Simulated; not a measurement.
# Phonon dispersion of AlN

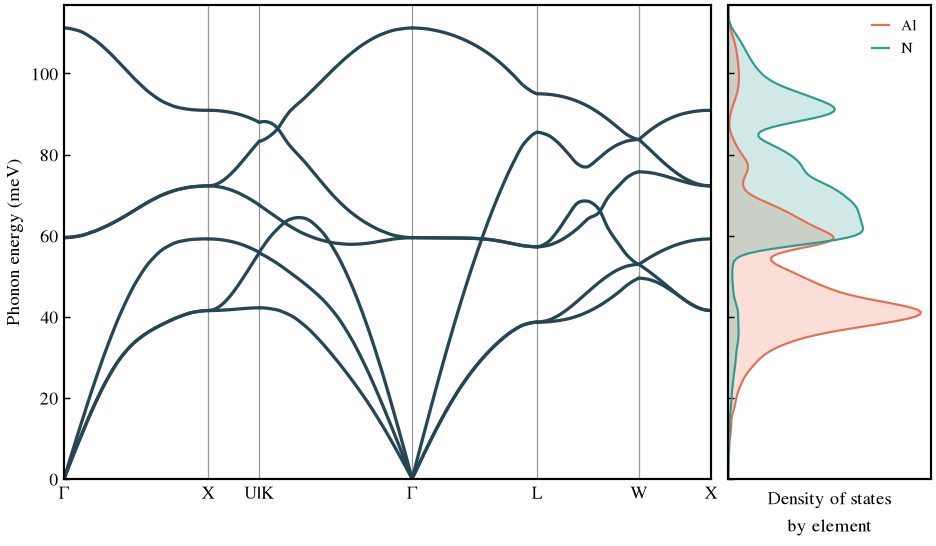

AlN, cubic, space group Fm3̄m (No. 225), a = 4.008 Å. The phonons were computed with LDA from force constants that density-functional perturbation theory gave on 4 × 4 × 4 wavevectors (a plane-wave cutoff of 420 eV and 8 × 8 × 8 k-points), at the computed lattice constants. The density of states beside it is slightly smoothed.

With two atoms in the primitive cell there are six branches, three of them acoustic. In the lowest 30 % of the frequency range Al has 79 % of the density of states, in the highest quarter N has 88 %. Half of the modes lie below 61.9 meV. Along Γ–X, for example, the two lowest branches coincide: they are the transverse acoustic pair, which reaches 41.5 meV at X. At 300 K the thermal energy kT corresponds to 25.9 meV; the harmonic heat capacity then reaches 63 % of the classical 3R per mole of atoms. The LO–TO splitting is included. It puts the highest mode at Γ, approached from X, at 111.2 meV; without it all modes there would lie at 59.5 meV or below.

AlN normally takes another structure (P6₃mc).

The run (DFPT phonons, LDA, AlN, 2 atoms, k-mesh 8×8×8, cutoff 420 eV, q-mesh 4×4×4) took 46 s on 2 threads of Arm Neoverse N1, shared host.
